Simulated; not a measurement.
# Relaxation around Se on the Br site in Li₆MgBr₈

Se on the Br site in Li₆MgBr₈, a crystal with space group Fm3̄m: charge state −1, in a supercell of 60 atoms. The atoms were relaxed with PBEsol.

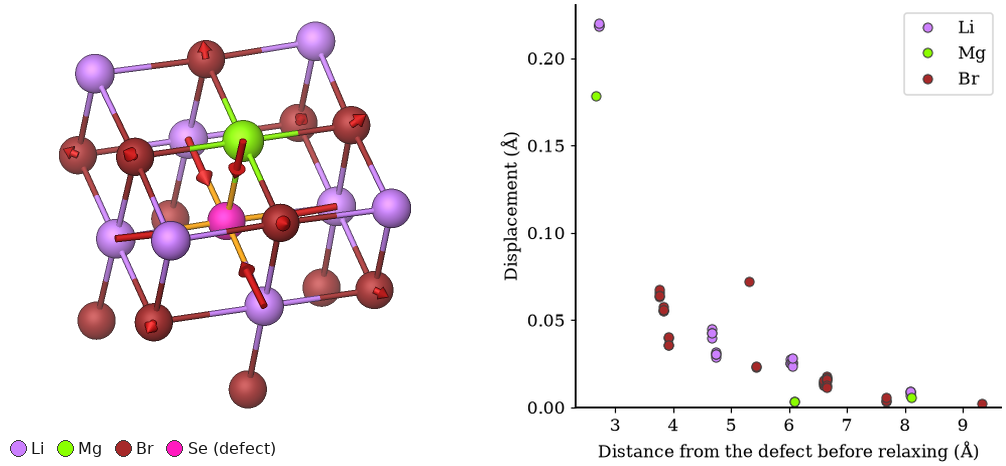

Left: the surroundings of the defect before relaxing, with arrows 7 times as long as the displacements. Right: how far each other atom moves.

The nearest neighbours of the Se atom are one Mg and four Li. Their distance from it shrinks from 2.70 to 2.50 Å on average. The largest displacement of another atom is 0.22 Å; beyond 5.4 Å, half the shortest distance between a defect and its periodic image, no atom moves by more than 0.03 Å.

Measured cost: 52 s on 4 threads of Arm Neoverse V2, shared host (relaxation of atoms, PBEsol, Li24Mg4SeBr31, 60 atoms, charge -1, k-mesh 1×1×1, cutoff 420 eV).
